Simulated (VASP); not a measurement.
# Lanthanum with and without spin-orbit coupling

Aim: run bands, DOS and a relaxation of Lanthanum twice, without and with spin-orbit coupling. All runs use PBE. Left out of this account: 1 further run (fields: a reference on another mesh). The start is a cell from a database of measured crystal structures.

Calculated with VASP 6.6.1; PBE; plane waves and PAW (La), in the first sound run; inputs show where later runs differ.

**1. Set-up**

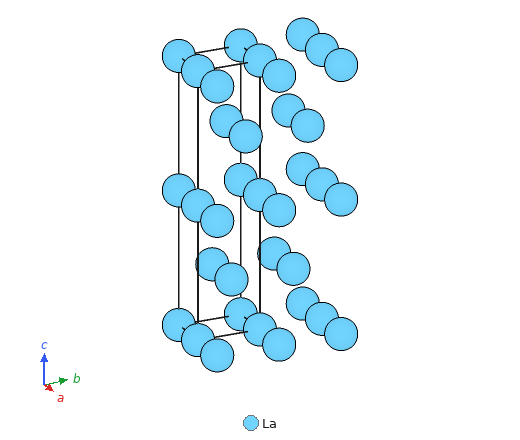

The cell as given, slightly off an axis (lanthanum blue). 2×2×1 cells are drawn. Some periodic images of atoms are drawn too.

**2. Bands along the symmetry lines (PBE)**

The mesh alone shows little of the dispersion and can miss band extrema, so KPOINTS_OPT adds a path through the symmetry points after the self-consistent cycle. PBE, the usual starting point, adds the gradient of the density.

Contents of INCAR:

```
SYSTEM = La
PREC = Accurate
ENCUT = 400
EDIFF = 1E-06
NELM = 100
ISMEAR = -1
SIGMA = 0.05
LREAL = .FALSE.
ALGO = Normal
GGA = PE
NBANDS = 36
LASPH = .TRUE.
LORBIT = 11
LWAVE = .FALSE.
LCHARG = .FALSE.
KPAR = 4
```

Contents of POSCAR:

```
La
1.0
    3.7700000000      0.0000000000      0.0000000000
   -1.8850000000      3.2649157723      0.0000000000
    0.0000000000      0.0000000000     12.1590000000
La
4
Direct
    0.0000000000      0.0000000000      0.0000000000
    0.0000000000      0.0000000000      0.5000000000
    0.3333333333      0.6666666667      0.7500000000
    0.6666666667      0.3333333333      0.2500000000
```

Contents of KPOINTS:

```
Automatic mesh
0
Gamma
8 8 3
0 0 0
```

Contents of KPOINTS_OPT:

```
Line mode
16
Line-mode
Reciprocal
  0.00000000   0.00000000   0.00000000 GAMMA
  0.50000000   0.00000000   0.00000000 M

  0.50000000   0.00000000   0.00000000 M
  0.33333333   0.33333333   0.00000000 K

  0.33333333   0.33333333   0.00000000 K
  0.00000000   0.00000000   0.00000000 GAMMA

  0.00000000   0.00000000   0.00000000 GAMMA
  0.00000000   0.00000000   0.50000000 A

  0.00000000   0.00000000   0.50000000 A
  0.50000000   0.00000000   0.50000000 L

  0.50000000   0.00000000   0.50000000 L
  0.33333333   0.33333333   0.50000000 H

  0.33333333   0.33333333   0.50000000 H
  0.00000000   0.00000000   0.50000000 A

  0.50000000   0.00000000   0.50000000 L
  0.50000000   0.00000000   0.00000000 M

  0.33333333   0.33333333   0.00000000 K
  0.33333333   0.33333333   0.50000000 H
```

Potentials, in the order of the species: La (PBE family, release 64).

Started as:

```sh
> mpirun -np 4 vasp_std
```

The program printed:

```text
[banner, memory and clock lines left out]
running    4 mpi-ranks, on    1 nodes
 distrk:  each k-point on    1 cores,    4 groups
 distr:  one band on    1 cores,    1 groups

 POSCAR found type information on POSCAR La
 POSCAR found :  1 types and       4 ions
 LDA part: xc-table for (Slater+PW92), standard interpolation
 POSCAR, INCAR and KPOINTS ok, starting setup
 FFT: planning ... GRIDC
 FFT: planning ... GRID_SOFT
 FFT: planning ... GRID
 WAVECAR not read
 entering main loop
       N       E                     dE             d eps       ncg     rms          rms(c)
DAV:   1     0.542936333427E+03    0.54294E+03   -0.12025E+04  1440   0.133E+03
DAV:   2     0.904086996859E+02   -0.45253E+03   -0.43795E+03  1952   0.323E+02
DAV:   3    -0.676042875668E+01   -0.97169E+02   -0.93669E+02  2232   0.170E+02
DAV:   4    -0.175720102379E+02   -0.10812E+02   -0.10371E+02  2728   0.618E+01
DAV:   5    -0.192184974285E+02   -0.16465E+01   -0.16163E+01  2872   0.260E+01    0.513E+00
DAV:   6    -0.194865777778E+02   -0.26808E+00   -0.28413E+00  2880   0.113E+01    0.253E+00
DAV:   7    -0.195496951578E+02   -0.63117E-01   -0.61288E-01  2864   0.566E+00    0.642E-01
DAV:   8    -0.195652007682E+02   -0.15506E-01   -0.13024E-01  2864   0.233E+00    0.147E-01
DAV:   9    -0.195683840261E+02   -0.31833E-02   -0.29956E-02  2880   0.123E+00    0.394E-02
DAV:  10    -0.195690990887E+02   -0.71506E-03   -0.73767E-03  2864   0.519E-01    0.440E-02
DAV:  11    -0.195693077099E+02   -0.20862E-03   -0.20946E-03  2864   0.293E-01    0.239E-02
DAV:  12    -0.195693770850E+02   -0.69375E-04   -0.65788E-04  2880   0.142E-01    0.715E-03
DAV:  13    -0.195693955274E+02   -0.18442E-04   -0.19704E-04  2448   0.803E-02    0.679E-03
DAV:  14    -0.195694068870E+02   -0.11360E-04   -0.69998E-05  2504   0.498E-02    0.485E-03
DAV:  15    -0.195694058347E+02    0.10523E-05   -0.20979E-05  2288   0.315E-02    0.347E-03
DAV:  16    -0.195694076860E+02   -0.18513E-05   -0.67396E-06  1968   0.176E-02    0.491E-04
DAV:  17    -0.195694075409E+02    0.14512E-06   -0.17280E-06  1760   0.102E-02
   1 F= -.19569408E+02 E0= -.19543693E+02  d E =-.514297E-01
 Start KPOINTS_OPT (optional k-point list driver)
k-point batch [1-20\144]
       N       E                     dE             ncg
DAV:   1     0.499349101249E+04   -0.95590E+04     1440
DAV:   2    -0.410782538447E+04   -0.91013E+04     1920
DAV:   3    -0.624189193622E+04   -0.21341E+04     2248
DAV:   4    -0.647862802802E+04   -0.23674E+03     2744
DAV:   5    -0.651192207541E+04   -0.33294E+02     2872
DAV:   6    -0.651784918297E+04   -0.59271E+01     2880
DAV:   7    -0.651911815006E+04   -0.12690E+01     2872
DAV:   8    -0.651943028312E+04   -0.31213E+00     2880
DAV:   9    -0.651951409733E+04   -0.83814E-01     2864
DAV:  10    -0.651953614767E+04   -0.22050E-01     2880
DAV:  11    -0.651954206811E+04   -0.59204E-02     2872
DAV:  12    -0.651954356470E+04   -0.14966E-02     2800
DAV:  13    -0.651954394418E+04   -0.37948E-03     2240
DAV:  14    -0.651954403963E+04   -0.95454E-04     2016
DAV:  15    -0.651954406353E+04   -0.23899E-04     2016
DAV:  16    -0.651954406957E+04   -0.60338E-05     1952
DAV:  17    -0.651954407079E+04   -0.12241E-05     1696
DAV:  18    -0.651954407106E+04   -0.26681E-06     1488
[...]
k-point batch [141-144\144]
       N       E                     dE             ncg
DAV:   1     0.221070308234E+05   -0.47084E+04      296
DAV:   2     0.203498865457E+05   -0.17571E+04      384
DAV:   3     0.200256636961E+05   -0.32422E+03      448
DAV:   4     0.199890471425E+05   -0.36617E+02      560
DAV:   5     0.199828241604E+05   -0.62230E+01      576
DAV:   6     0.199814943767E+05   -0.13298E+01      576
DAV:   7     0.199811674377E+05   -0.32694E+00      576
DAV:   8     0.199810826910E+05   -0.84747E-01      576
DAV:   9     0.199810580672E+05   -0.24624E-01      576
DAV:  10     0.199810513064E+05   -0.67608E-02      576
DAV:  11     0.199810493832E+05   -0.19232E-02      576
DAV:  12     0.199810488529E+05   -0.53032E-03      520
DAV:  13     0.199810487157E+05   -0.13724E-03      432
DAV:  14     0.199810486795E+05   -0.36133E-04      384
DAV:  15     0.199810486702E+05   -0.92982E-05      384
DAV:  16     0.199810486679E+05   -0.23884E-05      384
DAV:  17     0.199810486673E+05   -0.54876E-06      360
```

It took 7.1 min on 4 MPI ranks of AMD EPYC 7R43, shared host; peak memory 1.1 GiB; 28 min of CPU time.

Lines that name or quote the potential files are left out of all logs, and their timing lines are given in words.

OUTCAR, selected parts (step 2):

```text
ion  position               nearest neighbor table
   1  0.000  0.000  0.000-
   2  0.000  0.000  0.500-
   3  0.333  0.667  0.750-
   4  0.667  0.333  0.250-

  LATTYP: Found a hexagonal cell.
 ALAT       =     3.7700000000
 C/A-ratio  =     3.2251989390

 Subroutine GETGRP returns: Found 24 space group operations
 (whereof 12 operations were pure point group operations)

The static configuration has the point symmetry D_3d.
 The point group associated with its full space group is D_6h.

 Found     20 irreducible k-points:

   k-points           NKPTS =     20   k-points in BZ     NKDIM =     20   number of bands    NBANDS=     36

   dimension x,y,z NGX =    28 NGY =   28 NGZ =   80
   dimension x,y,z NGXF=    56 NGYF=   56 NGZF=  160

   ENCUT  =  400.0 eV  29.40 Ry    5.42 a.u.   6.15  6.15 19.83*2*pi/ulx,y,z

   NELECT =      44.0000    total number of electrons

 k-points in reciprocal lattice and weights: Automatic mesh
   0.00000000  0.00000000  0.00000000       0.005
   0.12500000  0.00000000  0.00000000       0.031
   0.25000000  0.00000000  0.00000000       0.031
   0.37500000 -0.00000000  0.00000000       0.031
   0.50000000  0.00000000  0.00000000       0.016
   0.12500000  0.12500000  0.00000000       0.031
   0.25000000  0.12500000  0.00000000       0.062
   0.37500000  0.12500000  0.00000000       0.062
   0.25000000  0.25000000  0.00000000       0.031
[...]
0.25000000  0.25000000  0.33333333       0.062
   0.37500000  0.25000000  0.33333333       0.062

 average (electrostatic) potential at core
       1 -96.4719       2 -96.4719       3 -96.4913       4 -96.4913

 E-fermi :   7.8093

 k-point     1 :       0.0000    0.0000    0.0000
  band No.  band energies     occupation
    ...
     16      -8.0813      2.00000
     17       4.6119      2.00000
     18       5.9187      2.00000
     19       5.9251      2.00000
     20       6.0634      2.00000
     21       8.2950      0.00012
     22       8.4157      0.00001
     23       9.0511      0.00000
     24       9.0511      0.00000
     25       9.0590      0.00000
    ...

 k-point     2 :       0.1250    0.0000    0.0000
  band No.  band energies     occupation
    ...
     16      -8.1074      2.00000
     17       5.0068      2.00000
     18       6.2632      2.00000
     19       6.2763      2.00000
     20       6.4296      2.00000
     21       7.8872      0.34758
     22       8.1413      0.00261
     23       8.3530      0.00004
     24       8.4020      0.00001
     25       8.5825      0.00000
    ...

 k-point     3 :       0.2500    0.0000    0.0000
  band No.  band energies     occupation
    ...
     18       6.5461      2.00000
     19       6.6009      2.00000
     20       7.0123      2.00000
     21       7.4817      1.99715
     22       7.6338      1.94195
     23       7.9791      0.06482
     24       8.0376      0.02058
     25       8.5706      0.00000
     26       8.6078      0.00000
     27       9.0970      0.00000
    ...

  Total       -0.1420595     -0.1420595     -0.1831485      0.0000000      0.0000000     -0.0000000
  in kB       -1.5207919     -1.5207919     -1.9606622      0.0000000      0.0000000     -0.0000000
  external PRESSURE =      -1.6674153 kB  Pullay stress =       0.0000000 kB

  energy-cutoff  :      400.00
  volume of cell :      149.66
      direct lattice vectors                 reciprocal lattice vectors
     3.770000000  0.000000000  0.000000000     0.265251989  0.153143307  0.000000000
    -1.885000000  3.264915772  0.000000000     0.000000000  0.306286615  0.000000000
     0.000000000  0.000000000 12.159000000     0.000000000  0.000000000  0.082243606

 POSITION                                       TOTAL-FORCE (eV/Angst)
 -----------------------------------------------------------------------------------
      0.00000      0.00000      0.00000         0.000000      0.000000      0.000000
      0.00000      0.00000      6.07950         0.000000      0.000000      0.000000
     -0.00000      2.17661      9.11925        -0.000000      0.000000      0.000000
      1.88500      1.08831      3.03975         0.000000      0.000000     -0.000000
 -----------------------------------------------------------------------------------
    total drift:                               -0.000000      0.000000      0.000000

  FREE ENERGIE OF THE ION-ELECTRON SYSTEM (eV)
  ---------------------------------------------------
  free  energy   TOTEN  =       -19.5694075409 eV

  energy  without entropy=      -19.5179778292  energy(sigma->0) =      -19.54369269

 total charge
# of ion       s       p       d       f       tot
--------------------------------------------------
    1        2.065   5.554   0.885   0.086   8.591
    2        2.065   5.554   0.885   0.086   8.591
    3        2.067   5.560   0.878   0.078   8.584
    4        2.067   5.560   0.878   0.078   8.584
--------------------------------------------------
tot          8.264  22.229   3.527   0.329  34.349

[... 3 further parts left out ...]
```

The k-mesh is coarse for a metal. Spin-orbit coupling is off here; with elements this heavy it splits and shifts levels by tenths of an eV or more.

Numbers from this step:

```
SCF cycles              : 17
electrons               : 44
bands                   : 36
irreducible k-points    : 20
symmetry operations     : 24
free energy (TOTEN)     : -19.57 eV
energy at zero smearing : -19.54 eV
Fermi energy            : 7.809 eV
pressure                : -0.1667 GPa
metallic                : yes
```

Electronic bands along the path, in eV, zero at the Fermi level; # counts the bands kept:

| point | #3 | #4 | #5 | #6 | #7 | #8 | #9 | #10 |
| --- | --- | --- | --- | --- | --- | --- | --- | --- |
| Γ | -1.88 | -1.75 | 0.49 | 0.61 | 1.24 | 1.24 | 1.25 | 1.29 |
| M | -1.53 | -1.07 | -0.67 | -0.30 | -0.21 | 0.42 | 0.92 | 1.19 |
| K | -0.65 | -0.50 | -0.50 | 0.00 | 0.16 | 0.16 | 0.83 | 0.90 |
| Γ | -1.88 | -1.75 | 0.49 | 0.61 | 1.24 | 1.24 | 1.25 | 1.29 |
| A | -1.68 | -1.68 | 0.78 | 0.78 | 1.21 | 1.21 | 1.30 | 1.30 |
| L | -1.39 | -1.39 | -1.06 | -1.06 | 0.63 | 0.63 | 1.24 | 1.24 |
| H | -0.36 | -0.36 | -0.04 | -0.04 | -0.03 | -0.03 | 0.85 | 0.85 |
| A | -1.68 | -1.68 | 0.78 | 0.78 | 1.21 | 1.21 | 1.30 | 1.30 |
| jump to L | -1.39 | -1.39 | -1.06 | -1.06 | 0.63 | 0.63 | 1.24 | 1.24 |
| M | -1.53 | -1.07 | -0.67 | -0.30 | -0.21 | 0.42 | 0.92 | 1.19 |
| jump to K | -0.65 | -0.50 | -0.50 | 0.00 | 0.16 | 0.16 | 0.83 | 0.90 |
| H | -0.36 | -0.36 | -0.04 | -0.04 | -0.03 | -0.03 | 0.85 | 0.85 |

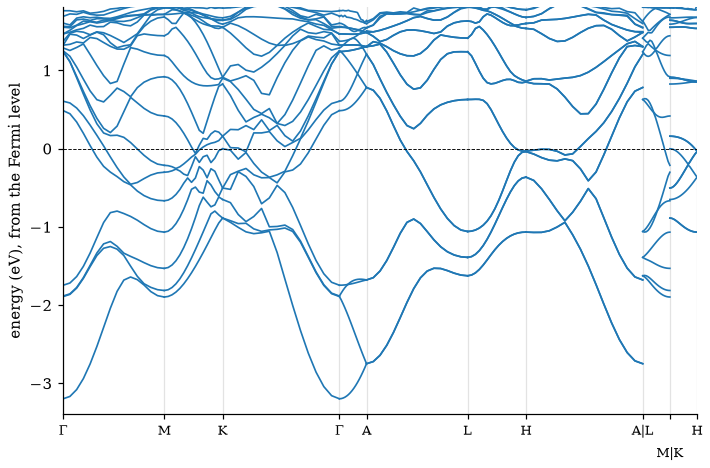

Electronic bands along the path.

There is no gap at this level.

(Part 1 of 4 ends here.)

[Lines on the potential files, build, host, timing and source positions are cut from VASP's logs without a mark.]

[Logs are printed without paths, hosts, clocks, repeated set-up lines and the standing remarks that a program may print on its own settings, such as how far it seeks lower states.]

[Hosts, paths, dates, database ids (printed as entryN), source tags and the programs' standing remarks are cut or masked in the printed files.]

[A measured line is paired with the nearest computed mode of its activity, which favours agreement.]

[In band tables of VASP the shares of atoms and orbitals are scaled to a sum of 1 inside the atoms' spheres.]
